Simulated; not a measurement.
# GaH5OSnTe2: single points with varied inputs

How do the results and run time of GaH5OSnTe2 respond when the settings are drawn wide?

The runs use an electronic-structure code, Gaussian basis; the settings change from run to run.

## Step 1: The geometry

The geometry comes from an earlier relaxation with PBE0-D4 in a triple-zeta def2 set; it is a stationary point, not always the lowest conformer. Sn, Te take a core potential in def2 sets; no spin-orbit term is included.

10 atoms, charge 0, spin multiplicity 1.

Atoms are counted from 1 here; the program's logs count them from 0.

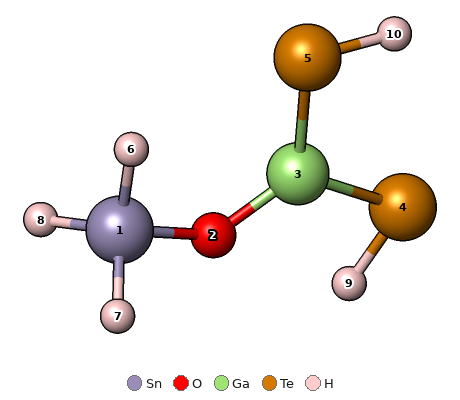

The geometry (tin purple, oxygen red, gallium green, tellurium orange, hydrogen pink); atoms are numbered from 1 in the order of the file.

## Step 2: wB97M-V/def2-TZVPP

File in.yaml:

```yaml
crystal:
  periodic: [false, false, false]
  atoms:
    - {symbol: Sn, position_ang: [-2.231119, -0.044417, -0.207704]}
    - {symbol: O, position_ang: [-0.379413, -0.010376, -0.855208]}
    - {symbol: Ga, position_ang: [1.151130, 0.021672, 0.035769]}
    - {symbol: Te, position_ang: [3.283534, 0.063545, -1.302006]}
    - {symbol: Te, position_ang: [1.091444, 0.021685, 2.567267]}
    - {symbol: H, position_ang: [-2.165108, -0.029804, 1.503298]}
    - {symbol: H, position_ang: [-2.917956, -1.482751, -0.809106]}
    - {symbol: H, position_ang: [-2.977482, 1.354247, -0.831189]}
    - {symbol: H, position_ang: [2.396000, 0.048755, -2.701727]}
    - {symbol: H, position_ang: [2.748960, 0.057435, 2.600606]}
basis:
  gaussian: {orbitals: def2-TZVPP}
hamiltonian: {xc: {name: wB97M-V}}
output: {forces: true}
```

Command:

```bash
$ dft run in.yaml --threads 2 --pin off --events-out ev --progress --plain --max-ram 20480MiB --backend cuda --devices 0, --max-vram 18GiB
```

The program printed (excerpt; [...] marks lines left out):

```text
Functional definition: wB97M-V
  name "wB97M-V"
  cite "Mardirossian & Head-Gordon, J. Chem. Phys. 144, 214110 (2016) doi:10.1063/1.4952647"
  cite "Becke, J. Chem. Phys. 107, 8554 (1997) doi:10.1063/1.475007"
  cite "Vydrov & Van Voorhis, J. Chem. Phys. 133, 244103 (2010) doi:10.1063/1.3521275"
  # Of w^i u^j: cxij and so on, Table III.
[...]
  gx(w, u) = 1 - cx + cx01*u + cx10*w
  gss(w, u) = css00 + css04*u^4 + css10*w + css20*w^2 + css43*w^4*u^3
  gos(w, u) = cos00 + cos10*w + (cos20 + cos21*u)*w^2 + (cos60 + cos61*u)*w^6
[...]
      + integral(e_c_pw_mod_opposite_spin*gos(b97_w_opposite, b97_u_opposite)) + vv10(b, c)
2103 factors; their error is unknown
453 factors; integrals over basis functions are off by at most 3.2e-5 eV
[...]
mean field -74921.68266117 eV, -2753.3210540573 hartree, gradient 2.4e-5 eV, S^2 0.000000; 0 other end points of the search recorded, 0 dependent functions left out
[...]
reference -74921.68273048 eV, -2753.3210566047 hartree; 57, 57 occupied and 242, 242 virtual orbitals, 2103 factors
Total energy: -74921.68273048 eV, -2753.3210566047 hartree
Atom 0 at    -2.231119    -0.044417    -0.207704 Å, force    -0.146931    -0.003422     0.016499 eV/Å
Atom 1 at    -0.379413    -0.010376    -0.855208 Å, force     0.017499     0.001351     0.005042 eV/Å
Atom 2 at     1.151130     0.021672     0.035769 Å, force     0.137420     0.001756     0.046786 eV/Å
Atom 3 at     3.283534     0.063545    -1.302006 Å, force    -0.176713    -0.002590    -0.037615 eV/Å
Atom 4 at     1.091444     0.021685     2.567267 Å, force     0.121299     0.003503    -0.122756 eV/Å
Atom 5 at    -2.165108    -0.029804     1.503298 Å, force     0.002891    -0.001124    -0.111579 eV/Å
Atom 6 at    -2.917956    -1.482751    -0.809106 Å, force     0.048210     0.105633     0.046793 eV/Å
Atom 7 at    -2.977482     1.354247    -0.831189 Å, force     0.052832    -0.102573     0.048409 eV/Å
Atom 8 at     2.396000     0.048755    -2.701727 Å, force     0.067819     0.000673     0.112640 eV/Å
Atom 9 at     2.748960     0.057435     2.600606 Å, force    -0.124326    -0.003207    -0.004219 eV/Å
Dipole moment:    -0.252423    -0.004189     0.064325 e Å
```

Wall time 3.2 s (1 × H100 (card shared with other runs) with 2 threads of AMD EPYC 7R13, shared host); peak host memory 1.1 GiB.

Largest force 0.181 eV/Å, dipole 1.25 D.

## Step 3: wB97X-V/ANO-RCC-VTZP

Options: atoms shaken by 0.08 Å, the search for lower states set to off.

File in.yaml:

```yaml
crystal:
  periodic: [false, false, false]
  atoms:
    - {symbol: Sn, position_ang: [-2.251094, -0.072823, -0.450769]}
    - {symbol: O, position_ang: [-0.355388, -0.008128, -0.843640]}
    - {symbol: Ga, position_ang: [1.246016, 0.020074, -0.023686]}
    - {symbol: Te, position_ang: [3.350014, 0.011781, -1.291185]}
    - {symbol: Te, position_ang: [1.088433, 0.045624, 2.487034]}
    - {symbol: H, position_ang: [-2.196326, -0.146561, 1.453554]}
    - {symbol: H, position_ang: [-2.856246, -1.520354, -0.864513]}
    - {symbol: H, position_ang: [-3.105246, 1.287140, -0.860485]}
    - {symbol: H, position_ang: [2.272813, -0.103135, -2.613053]}
    - {symbol: H, position_ang: [2.663228, 0.028156, 2.631757]}
basis:
  gaussian: {orbitals: ANO-RCC-VTZP}
hamiltonian: {xc: {name: wB97X-V}}
scf: {lower_state_search: off}
output: {forces: true}
```

Launched as before.

The program printed (excerpt; [...] marks lines left out):

```text
Functional definition: wB97X-V
  name "wB97X-V"
  cite "Mardirossian & Head-Gordon, Phys. Chem. Chem. Phys. 16, 9904 (2014) doi:10.1039/C3CP54374A"
  cite "Becke, J. Chem. Phys. 107, 8554 (1997) doi:10.1063/1.475007"
  cite "Vydrov & Van Voorhis, J. Chem. Phys. 133, 244103 (2010) doi:10.1063/1.3521275"
[...]
      + integral(e_c_pw_opposite_spin*poly(b97_u_opposite, cos0, cos1)) + vv10(b, c)
[...]
2539 factors; integrals over basis functions are off by at most 1.2e-3 eV
538 factors; integrals over basis functions are off by at most 9.4e-6 eV
[...]
mean field -592806.81196127 eV, -21785.2485206877 hartree, gradient 4.3e-6 eV, S^2 0.000000; 0 other end points of the search recorded, 0 dependent functions left out
[...]
reference -592806.81195651 eV, -21785.2485205128 hartree; 99, 99 occupied and 248, 248 virtual orbitals, 2539 factors
[...]
Atom 1 at    -0.355388    -0.008128    -0.843640 Å, force     1.053224     0.127302    -0.330762 eV/Å
Atom 2 at     1.246016     0.020074    -0.023686 Å, force    -1.276535    -0.005208     0.377454 eV/Å
Atom 3 at     3.350014     0.011781    -1.291185 Å, force    -0.510603    -0.075300    -1.002770 eV/Å
Atom 4 at     1.088433     0.045624     2.487034 Å, force    -1.456179     0.012240    -0.165838 eV/Å
Atom 5 at    -2.196326    -0.146561     1.453554 Å, force    -0.143913     0.160967    -1.724757 eV/Å
Atom 6 at    -2.856246    -1.520354    -0.864513 Å, force    -0.427551    -1.066854    -0.669224 eV/Å
Atom 7 at    -3.105246     1.287140    -0.860485 Å, force    -0.127744     0.502407    -0.421918 eV/Å
Atom 8 at     2.272813    -0.103135    -2.613053 Å, force     0.742920     0.063163     0.499475 eV/Å
Atom 9 at     2.663228     0.028156     2.631757 Å, force     1.464029    -0.007792     0.122267 eV/Å
Dipole moment:    -0.116529     0.011953    -0.250052 e Å
Checks for a lower state left out: stability, starts, cluster_reference, orbital_swaps, neighbouring_geometries, increment
```

Wall time 25 s (1 × H100 (card shared with other runs) with 2 threads of AMD EPYC 7R13, shared host); peak host memory 1.9 GiB.

Largest force 3.398 eV/Å, dipole 1.33 D.

## Step 4: B2GP-PLYP/STO-3G

Set apart from the defaults: high accuracy.

File in.yaml:

```yaml
crystal:
  periodic: [false, false, false]
  atoms:
    - {symbol: Sn, position_ang: [-2.231119, -0.044417, -0.207704]}
    - {symbol: O, position_ang: [-0.379413, -0.010376, -0.855208]}
    - {symbol: Ga, position_ang: [1.151130, 0.021672, 0.035769]}
    - {symbol: Te, position_ang: [3.283534, 0.063545, -1.302006]}
    - {symbol: Te, position_ang: [1.091444, 0.021685, 2.567267]}
    - {symbol: H, position_ang: [-2.165108, -0.029804, 1.503298]}
    - {symbol: H, position_ang: [-2.917956, -1.482751, -0.809106]}
    - {symbol: H, position_ang: [-2.977482, 1.354247, -0.831189]}
    - {symbol: H, position_ang: [2.396000, 0.048755, -2.701727]}
    - {symbol: H, position_ang: [2.748960, 0.057435, 2.600606]}
basis:
  gaussian: {orbitals: STO-3G}
hamiltonian: {xc: {name: B2GP-PLYP}}
accuracy: high
```

Command:

```bash
$ dft run in.yaml --threads 2 --pin off --events-out ev --progress --plain --max-ram 20480MiB --backend cpu
```

The program printed (excerpt; [...] marks lines left out):

```text
Functional definition: B2GP-PLYP
  name "B2GP-PLYP"
  cite "Karton, Tarnopolsky, Lamère, Schatz & Martin, J. Phys. Chem. A 112, 12868 (2008) doi:10.1021/jp801805p"
  cite "Becke, Phys. Rev. A 38, 3098 (1988) doi:10.1103/PhysRevA.38.3098"
  cite "Lee, Yang & Parr, Phys. Rev. B 37, 785 (1988) doi:10.1103/PhysRevB.37.785"
[...]
1788 factors; integrals over basis functions are off by at most 2.1e-8 eV
[...]
mean field -572548.08558210 eV, -21040.7540581109 hartree, gradient 7.0e-8 eV, S^2 0.000000; 2 other end points of the search recorded, 0 dependent functions left out; unrestricted orbitals would lower it
64 core orbitals not correlated: weight in the atoms' cores, before any rotation towards them, 1.000 or more for the frozen orbitals, at most 0.000 for the correlated occupied ones
reference -572548.08560403 eV, -21040.7540589170 hartree; 35, 35 occupied and 10, 10 virtual orbitals, 1788 factors
second order -7.19587882 eV of doubles, -0.00000000 eV of singles
Total energy: -572550.67612040 eV, -21040.8492586378 hartree
```

It took 29 s on 2 threads of AMD EPYC 7R13, shared host; peak memory 1.1 GiB.

## Step 5: rPW86-PBE/def2-mTZVPP

This run has charge -1, multiplicity 2, restricted open-shell orbitals, atoms shaken by 0.08 Å, D3(BJ) with three-body dispersion, high accuracy, the search for lower states set to full.

File in.yaml:

```yaml
crystal:
  periodic: [false, false, false]
  atoms:
    - {symbol: Sn, position_ang: [-2.150944, 0.058983, -0.187525]}
    - {symbol: O, position_ang: [-0.338211, 0.005847, -0.804984]}
    - {symbol: Ga, position_ang: [1.255156, -0.012530, 0.097022]}
    - {symbol: Te, position_ang: [3.118689, 0.128331, -1.239166]}
    - {symbol: Te, position_ang: [1.013619, 0.167837, 2.491416]}
    - {symbol: H, position_ang: [-2.250409, -0.232979, 1.485945]}
    - {symbol: H, position_ang: [-2.898491, -1.466625, -0.744823]}
    - {symbol: H, position_ang: [-3.004092, 1.498142, -0.824934]}
    - {symbol: H, position_ang: [2.398896, 0.083583, -2.628656]}
    - {symbol: H, position_ang: [2.785384, -0.002283, 2.700639]}
basis:
  gaussian: {orbitals: def2-mTZVPP}
total_charge: -1
magnetization: {spin_polarized: false, initial_magnetization: 1}
hamiltonian: {xc: {name: rPW86-PBE}, dispersion: d3bjatm}
accuracy: high
scf: {lower_state_search: full}
output: {forces: true}
```

The command is unchanged.

The program printed (excerpt; [...] marks lines left out):

```text
Functional definition: rPW86-PBE
  name "rPW86-PBE"
  cite "Murray, Lee & Langreth, J. Chem. Theory Comput. 5, 2754 (2009) doi:10.1021/ct900365q"
  cite "Perdew, Burke & Ernzerhof, Phys. Rev. Lett. 77, 3865 (1996) doi:10.1103/PhysRevLett.77.3865"
  parent pbe
[...]
4144 factors; integrals over basis functions are off by at most 5.5e-8 eV
[...]
mean field -74971.54473765 eV, -2755.1534515704 hartree, gradient 2.4e-8 eV, S^2 0.750000; 17 other end points of the search recorded, 0 dependent functions left out
[...]
reference -74971.54475342 eV, -2755.1534521499 hartree; 58, 57 occupied and 135, 136 virtual orbitals, 4144 factors
Total energy: -74971.88065896 eV, -2755.1657964509 hartree
Atom 0 at    -2.150944     0.058983    -0.187525 Å, force    -2.210899    -0.346687    -0.378036 eV/Å
Atom 1 at    -0.338211     0.005847    -0.804984 Å, force     1.620778     0.210707    -1.050339 eV/Å
Atom 2 at     1.255156    -0.012530     0.097022 Å, force    -3.278037    -1.286322     0.130359 eV/Å
Atom 3 at     3.118689     0.128331    -1.239166 Å, force     5.682401     0.712812    -0.935616 eV/Å
Atom 4 at     1.013619     0.167837     2.491416 Å, force     0.836067     0.320904     3.366272 eV/Å
Atom 5 at    -2.250409    -0.232979     1.485945 Å, force    -0.043802     0.282544     0.776782 eV/Å
Atom 6 at    -2.898491    -1.466625    -0.744823 Å, force    -0.171530     0.371053    -0.099334 eV/Å
Atom 7 at    -3.004092     1.498142    -0.824934 Å, force    -0.168173    -0.258452     0.276582 eV/Å
Atom 8 at     2.398896     0.083583    -2.628656 Å, force    -1.219734    -0.116250    -1.786121 eV/Å
Atom 9 at     2.785384    -0.002283     2.700639 Å, force    -1.047072     0.109693    -0.300550 eV/Å
Dipole moment:     0.144496     0.071685     0.127099 e Å
```

Wall time 3.4 min (2 threads of AMD EPYC 7R13, shared host); peak memory 1.8 GiB.

Largest force 5.803 eV/Å.

[end of part 1 of 2]
